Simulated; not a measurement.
# Electron bands of WSe₂

A single layer of WSe₂ with a hexagonal cell, 3.3 Å from its lowest to its highest nuclei, with a = 3.270 Å in the plane. The bands below were computed with PBEsol (a plane-wave cutoff of 600 eV and 9 × 9 × 1 k-points). Zero is the top of the valence band.

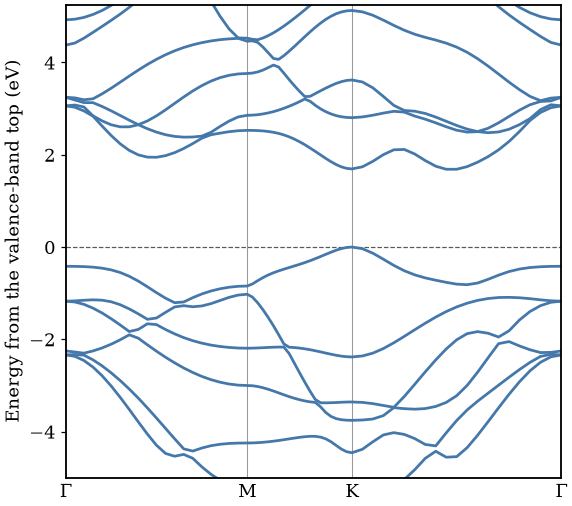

Along this path the valence-band top lies at K and the conduction-band bottom between K and Γ (about 45 % of the way from K). The gap is 1.69 eV, only 7 meV less than the smallest vertical one. Another minimum, at K, lies only 7 meV higher. PBEsol as a rule gives too small a gap, so the measured one is probably larger. Spin–orbit coupling is left out.

Run time: 32 s on 4 threads of Intel Xeon 6975P-C (Granite Rapids), shared host (SCF, optical response and bands, PBEsol, WSe2, 3 atoms, k-mesh 9×9×1, cutoff 600 eV, dense mesh 21×21×1).
